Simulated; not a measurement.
# How the field shapes the ¹¹⁵In line of InF₃

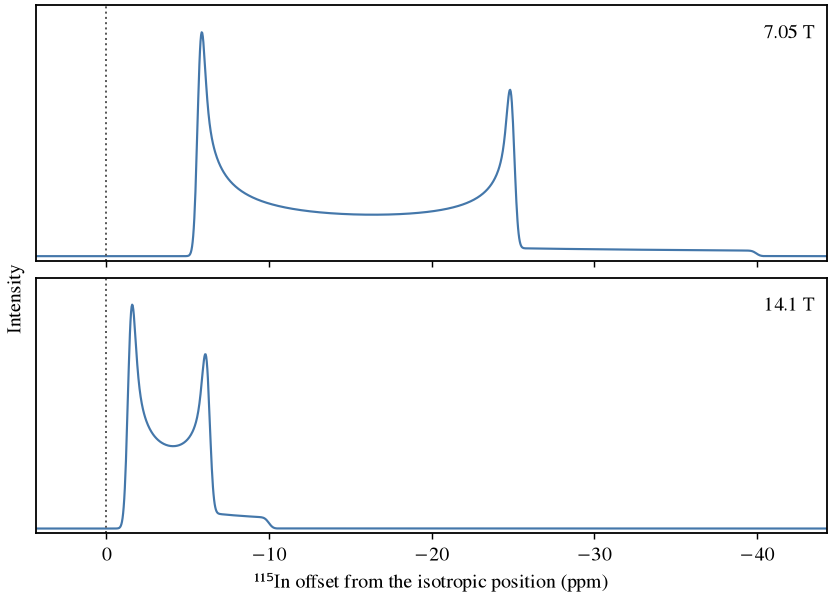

InF₃, trigonal, space group R3̄c (No. 167). The field gradients at the nuclei come from a PBEsol calculation by the program. ¹¹⁵In has spin 9/2. Drawn is its central transition under fast spinning, to second order in the quadrupolar coupling, with 0.48 ppm of broadening; dotted lines mark the isotropic shift.

```
site       neighbours  atoms in the computed cell  C_Q (MHz)     η
  In  six F at 2.08 Å                           2       7.10  0.00
```

The steps and horns of the line aren't separate sites; they belong to crystallites turned differently against the field. The second-order effect pulls the line to the right of its isotropic position, the centre of gravity of In by 16.0 ppm at 7.05 T and by 4.0 ppm at 14.1 T. In ppm it falls with the square of the field, so the width shrinks by the same factor, 4.0.

Run time: 1.8 s on 4 threads of Arm Neoverse N1, shared host (SCF and fields at the nuclei, PBEsol, InF3, 8 atoms, k-mesh 5×5×5, cutoff 420 eV).
